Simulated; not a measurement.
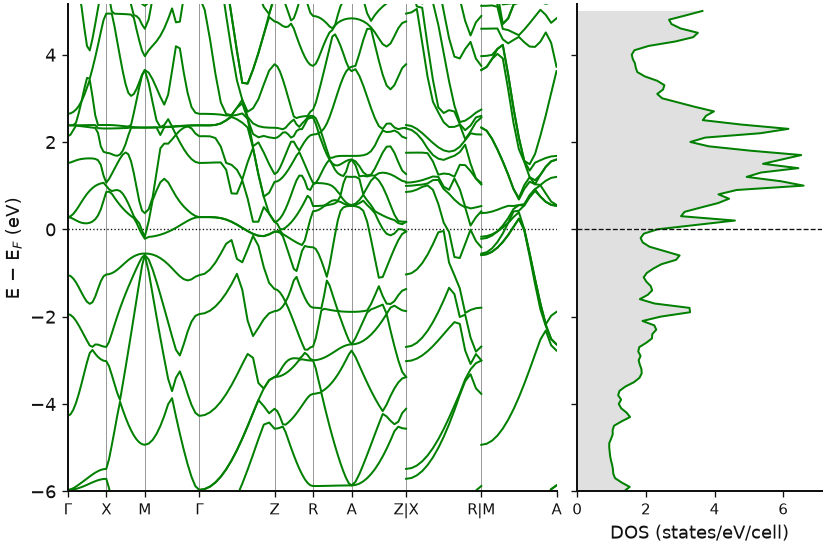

Band structure and density of states. Energies are counted from the Fermi level.

> Which system does the plot belong to?
A. Ge$_{2}$Sb, space group P6/mmm, 3 atoms in the cell; PBE
B. LiF, space group Fm-3m, 2 atoms in the cell; PBE
C. ScGa$_{4}$, space group P4/mmm (No. 123), 5 atoms in the cell; PBE

C. A metal: bands cross the Fermi level along this path. Bands cross the Fermi level on X–M, M–Γ, Γ–Z, Z–R, R–A, A–Z, X–R and M–A, and not on Γ–X. At R the nearest levels lie 0.41 eV below and 0.41 eV above the Fermi level. A primitive tetragonal lattice: the path Γ–X–M–Γ–Z–R–A–Z|X–R|M–A runs through the special points of its Brillouin zone.

DFT PBE, scalar-relativistic, plane waves, PAW, no spin polarisation, 6×6×12 k mesh, Gaussian smearing of 0.1 eV.

The structure is an invented one, so it need not be a known or stable phase.

Run times: 3 timed runs behind this (PBE single point; inputs of 2 to 5 atoms) needed 9.1 to 61 s of wall time each, on one thread of various Arm Neoverse and Intel Xeon processors. The hosts were shared with other jobs. The program was a development build.
